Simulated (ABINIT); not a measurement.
# Beyond one shot: Ca3BiN (Pm-3m), part 3 of 3

Aim: iterate the self-energy on Ca3BiN (Pm-3m) and follow the gap from cycle to cycle.

ABINIT 10.8.3; LDA and many-body steps on it, plane waves. Known limits of the many-body steps: not at the basis limit; model gap, bands may invert with spin-orbit coupling; screening runs away on this mesh; no spin-orbit coupling; coarse k mesh.

So far. Step 9 (evGW, cycle 1): Against G0W0 in ABINIT (2×2×2 mesh, 106 bands, screening to 106.1 eV, Godby-Needs plasmon pole), the gap moves by +0.218 eV. Step 12 (evGW, cycle 2): Against the cycle before, the gap moves by +0.013 eV.

### 14. Screening, 2×2×2 mesh, 106 bands, screening to 106.1 eV

This step: RPA screening on LDA from quasiparticle energies, plane waves, norm-conserving pseudopotentials.

File run.abi:

```
acell 3*1.0 Angstrom
rprim 
  4.888400000000 0.000000000000 0.000000000000
  0.000000000000 4.888400000000 0.000000000000
  0.000000000000 0.000000000000 4.888400000000
ntypat 3
znucl 20 83 7
natom 5
typat 1 1 1 2 3
xred 
  0.000000000000 0.500000000000 0.500000000000
  0.500000000000 0.000000000000 0.500000000000
  0.500000000000 0.500000000000 0.000000000000
  0.000000000000 0.000000000000 0.000000000000
  0.500000000000 0.500000000000 0.500000000000
pp_dirpath "pseudos"
pseudos "Ca.upf, Bi.upf, N.upf"
ecut 36
ngkpt 2 2 2
nshiftk 1
shiftk 0 0 0
kptopt 1
chksymbreak 0
istwfk *1
occopt 1
irdwfk 1
optdriver 3
nband 106
ecuteps 3.9
inclvkb 2
awtr 1
symchi 1
irdqps 1
gwcalctyp 10
nqptdm 3
qptdm 
  0.5000000000 0.0000000000 0.0000000000
  0.5000000000 0.5000000000 0.0000000000
  0.5000000000 0.5000000000 0.5000000000
indata_prefix "in"
outdata_prefix "out"
tmpdata_prefix "tmp"
```

File mrgscr.stdin:

```
2
merged
q0_SCR
out_SCR
1
```

The run is started by

```sh
> OMP_NUM_THREADS=1 mpirun -n 4 abinit run.abi > log; mrgscr < mrgscr.stdin
```

Numbers of over 12 decimals in the logs are rounded to 6 here.

What it wrote:

```text
.Version 10.8.3 of ABINIT. v10.8.2 released Aug 2026.

 Symmetries : space group Pm -3 m (#221); Bravais cP (primitive cubic)
[... echo of the input left out ...]
== DATASET  1 ==================================================================
-   mpi_nproc: 4, omp_nthreads: 1 (-1 if OMP is not activated)

--- !DatasetInfo
iteration_state: {dtset: 1, }
dimensions: {natom: 5, nkpt: 4, mband: 106, nsppol: 1, nspinor: 1, nspden: 1, mpw: 8217, }
cutoff_energies: {ecut:  36.0, pawecutdg:  -1.0, }
[...]
q-point number  1        q = ( 0.500000, 0.000000, 0.000000) [r.l.u.]
--------------------------------------------------------------------------------
[... chi0 elements left out ...]
  Average fulfillment of the sum rule on Im[epsilon] for q-point    2 :     59.71  [%]

--------------------------------------------------------------------------------
  q-point number  2        q = ( 0.500000, 0.500000, 0.000000) [r.l.u.]
--------------------------------------------------------------------------------
[... chi0 elements left out ...]
  Average fulfillment of the sum rule on Im[epsilon] for q-point    3 :     56.82  [%]

 [... 1 further q-points ...]
```

The job ended after 8.5 s (4 MPI ranks of Arm Neoverse V2, shared host; peak memory 1 GiB; 34 s of CPU time).

Numbers from this step:

- plasma frequency: 26.16 eV
- plane waves in the screening matrix: 257

This screening reads the quasiparticle levels of the cycle before.

### 15. evGW, cycle 3

This step: evGW on LDA, plane waves, norm-conserving pseudopotentials.

Changes to run.abi since step 14:

```diff
@@ -26,12 +26,10 @@
 irdwfk 1
-optdriver 3
+optdriver 4
 nband 106
-ecuteps 3.9
-inclvkb 2
-awtr 1
-symchi 1
-irdqps 1
 gwcalctyp 10
-nqptdm 3
-qptdm 
+ecutsigx 36
+symsigma 1
+nkptgw 4
+kptgw 
+  0.0000000000 0.0000000000 0.0000000000
   0.5000000000 0.0000000000 0.0000000000
@@ -39,2 +37,11 @@
   0.5000000000 0.5000000000 0.5000000000
+bdgw 
+  24 42
+  24 42
+  24 42
+  24 42
+ecuteps 3.9
+irdscr 1
+ppmodel 1
+irdqps 1
 indata_prefix "in"
```

The run is started by

```sh
> OMP_NUM_THREADS=1 mpirun -n 4 abinit run.abi > log
```

What it wrote:

```text
.Version 10.8.3 of ABINIT. v10.8.2 released Aug 2026.

 Symmetries : space group Pm -3 m (#221); Bravais cP (primitive cubic)
[... echo of the input left out ...]
== DATASET  1 ==================================================================
-   mpi_nproc: 4, omp_nthreads: 1 (-1 if OMP is not activated)

--- !DatasetInfo
iteration_state: {dtset: 1, }
dimensions: {natom: 5, nkpt: 4, mband: 106, nsppol: 1, nspinor: 1, nspden: 1, mpw: 8217, }
cutoff_energies: {ecut:  36.0, pawecutdg:  -1.0, }
[...]
.  kptgw no:  2; Maximum DeltaE = (  -0.006  -0.000) for band index: 17
.  kptgw no:  3; Maximum DeltaE = (   0.000   0.005) for band index: 16
.  kptgw no:  4; Maximum DeltaE = (  -0.001   0.001) for band index: 16

== END DATASET(S) ==============================================================
================================================================================

 -outvars: echo values of variables after computation  --------
           etotal      0.0000000000E+00
            nband         106
             nkpt           4
          spgroup         221
 [... the other variables as echoed above ...]

 Calculation completed.
```

It took 39 s on 4 MPI ranks; peak memory 1.6 GiB; 2.6 min of CPU time.

Numbers from this step:

```
quasiparticle gap on the mesh                         : 1.058 eV
gap of the density functional on the mesh             : 0.3380 eV
k of the valence top                                  : 0, 0, 0
k of the conduction bottom                            : 0, 0, 0
least direct quasiparticle gap on the computed points : 1.058 eV
```

Against the cycle before, the gap moves by +0.000 eV.

### 16. The runs together

Times are wall times on 4 MPI ranks of Arm Neoverse V2, shared host, good to a factor of about two. A run's time includes the screening step that it read.

| run | mesh | bands | screening cutoff (eV) | DFT gap (eV) | gap on the mesh (eV) | direct (eV) | ε∞ used | time |
| --- | --- | --- | --- | --- | --- | --- | --- | --- |
| G0W0 | 2×2×2 | 106 | 106.1 | 0.338 | 0.827 | 0.827 | 300.76 | 28 s |
| evGW0, cycle 1 | 2×2×2 | 106 | 106.1 | 0.338 | 0.931 | 0.931 | 300.76 | 63 s |
| evGW0, cycle 2 | 2×2×2 | 106 | 106.1 | 0.338 | 0.927 | 0.927 | 300.76 | 62 s |
| evGW, cycle 1 | 2×2×2 | 106 | 106.1 | 0.338 | 1.045 | 1.045 | 118.97 | 67 s |
| evGW, cycle 2 | 2×2×2 | 106 | 106.1 | 0.338 | 1.058 | 1.058 | 107.53 | 63 s |
| evGW, cycle 3 | 2×2×2 | 106 | 106.1 | 0.338 | 1.058 | 1.058 | 107.10 | 63 s |

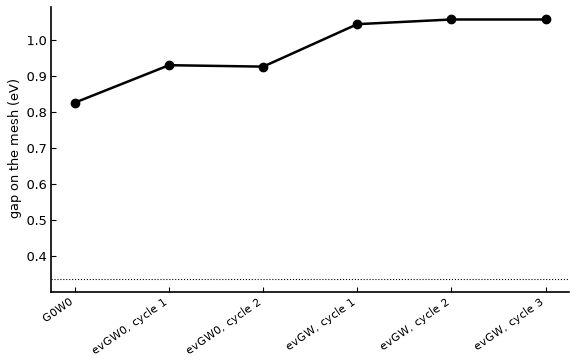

The gap through the cycles; the dotted line is the starting gap.

### 17. Summary of results

```
G0W0           : 0.827 eV
evGW0, cycle 1 : 0.931 eV
evGW0, cycle 2 : 0.927 eV
evGW, cycle 1  : 1.045 eV
evGW, cycle 2  : 1.058 eV
evGW, cycle 3  : 1.058 eV
known limits   : not at the basis limit; model gap, bands may invert with spin-orbit coupling; screening runs away on this mesh; no spin-orbit coupling; coarse k mesh
```

What this shows: Only the bands that the input lists are updated; the others, empty or deep, keep the functional's energies or take a rigid shift. The evGW loop starts from the last levels of evGW0, so its cycles and time come on top of those. evGW0 ends at 0.93 eV, +0.10 eV from G0W0, after 2 cycles that took 80 s beside the first screening; the last moved the gap by 0.004 eV. evGW ends at 1.06 eV, +0.23 eV from G0W0, after 3 cycles that took 3.2 min beside the first screening; the last moved the gap by 0.000 eV. Bands and cutoff are finite, so the gap is not at the basis limit. The miss can reach some tenths of an eV and take either sign; the mesh is an error of its own. The 2×2×2 mesh is coarse for this cell, which bears on the long-range parts of exchange and screening. Where an edge is built on 6p states of lead, bismuth or thallium, scalar-relativistic gaps usually stand too wide, by a few tenths to over one eV. With atoms this heavy and so narrow a gap, spin-orbit coupling can invert the bands. These scalar-relativistic gaps are then model values, not to be set against experiment, and a spin-orbit change taken from DFT can't simply be added. On this mesh the RPA ε∞ passes 90, more than nearly any semiconductor shows; a coarse mesh does this where one point with a narrow direct gap carries much weight. The screening is then too strong, and the G0W0 gap should not be taken as the material's. In the updated screening the q = 0 part is built from Kohn-Sham bands under a rigid shift, the other q from the quasiparticle levels.

[Paths, hosts, dates, memory and timing lines, banners, echoed tables and standing remarks are left out of the program output.]

[Logs are printed without paths, hosts, clocks, repeated set-up lines and the standing remarks that a program may print on its own settings, such as how far it seeks lower states.]

[Runs of the session that timed out or met a known fault of the program may be left out.]

[Hosts, paths, dates, database ids (printed as entryN), source tags and the programs' standing remarks are cut or masked in the printed files.]

[G0W0 gaps are taken among the corrected bands and points alone; a level outside them can change the order at an edge.]

[Where the unnamed code stands beside ABINIT at settings called matched, ABINIT's density can come from a denser mesh and the files from another edition; pairs whose starting gaps differed by over 0.03 eV were left out, so agreement reads better than it is.]
